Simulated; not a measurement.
# Travelling and decaying states in AlGaN₂

AlGaN₂ in the tetragonal space group P4̄m2, with a = 3.141 Å and c = 4.424 Å. The states were computed for this cell by PBE. Shown are waves along the normal of the (001) plane, without any component across it: on the right those that travel, on the left how fast the others decay. Energies count from the highest filled level.

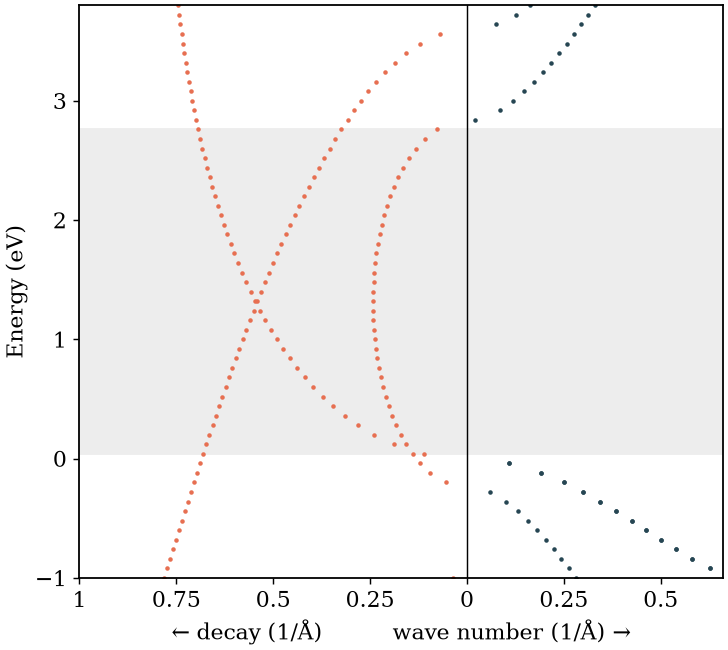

In the shaded range no wave travels along this direction; there every state dies off. The slowest one falls off by a factor e over 4.1 Å where it decays the fastest, 1.3 eV above the lower edge of that range. The chance to tunnel goes with the square of the amplitude: a layer 1.5 nm thick passes of the order of exp(−2 × 0.24 × 15) = 0.0007 of the waves at that energy. PBE makes the gap too small as a rule, and with it the decay. The structure is taken as given: this run doesn't tell whether it is the form that the compound takes at room conditions.

Cost of the run (SCF and transmission, PBE, AlGaN2, 4 atoms, k-mesh 7×7×5, cutoff 420 eV): 8.9 s of wall time on 2 threads of Arm Neoverse N1, shared host.
